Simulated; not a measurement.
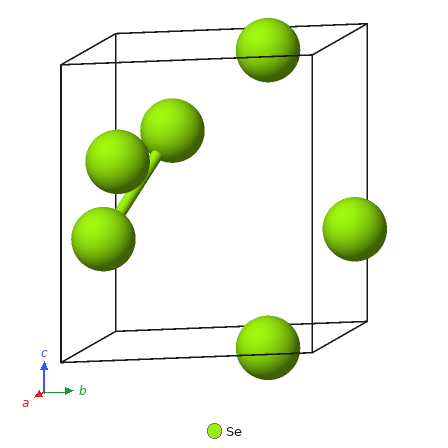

System: Se, space group P3_121 (No. 152). The picture shows the conventional cell.

Starting cell:
```xyz
3
Lattice="4.3662 0.0000 0.0000 -2.1831 3.7812 0.0000 0.0000 0.0000 4.9536" Properties=species:S:1:pos:R:3 pbc="T T T"
Se    1.6910    2.9289    0.0000
Se   -0.4921    0.8523    3.3024
Se    0.9841    0.0000    1.6512
```

How it was computed, with an electronic-structure code: all-electron LAPW DFT, no spin polarisation; energies at scaled volumes of the given cell, shape and fractions fixed, counted from the fit's minimum, third-order Birch-Murnaghan fit. Level: PBEsol.

k mesh 7×7×6; occupations Fermi–Dirac; smearing width 0.05 eV; potentials all electron LAPW, scalar relativistic; program settings basis error eV/atom 0.002.

What does the calculation give for the energy and pressure against volume? The volume takes the values 25.63, 26.17, 26.72, 27.26, 27.81, 28.35, 28.90 Å³/atom.

A third-order Birch–Murnaghan fit gives V0 = 27.34 Å³/atom, B0 = 56.2 GPa and B′ = 4.4. The energy is 21.16 meV/atom at volume 25.63 Å³/atom and 14.09 meV/atom at 28.90 Å³/atom; the lowest computed point is at volume 27.26 Å³/atom (0.04 meV/atom), and no other minimum shows. The pressure falls from 4.21 GPa at volume 25.63 Å³/atom to −2.75 GPa at 28.90 Å³/atom, and changes sign near 27.35 Å³/atom.

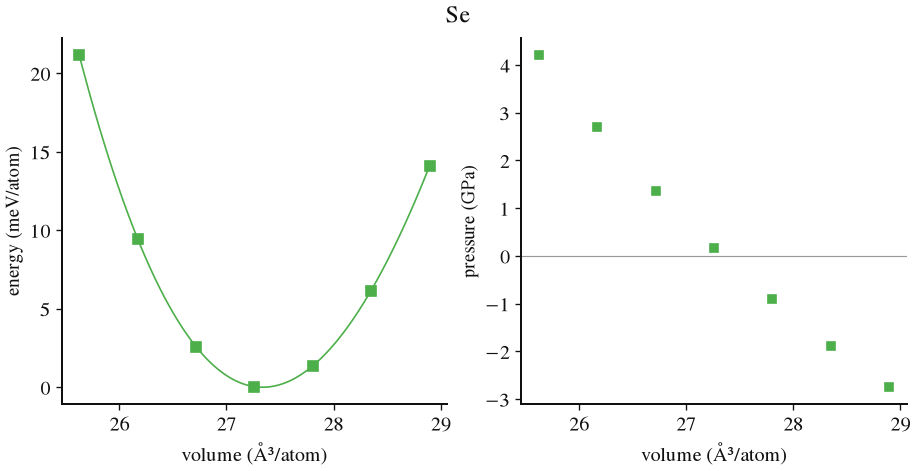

Note: shape and atomic fractions are frozen while scaling, which makes layered, chain and framework solids too stiff.

Time and hardware: the PBEsol equation of state behind this (3 atoms in its input) took 3.6 min on 2 threads of Arm Neoverse V2. The host was shared, so the time is rough. The program was a development build.
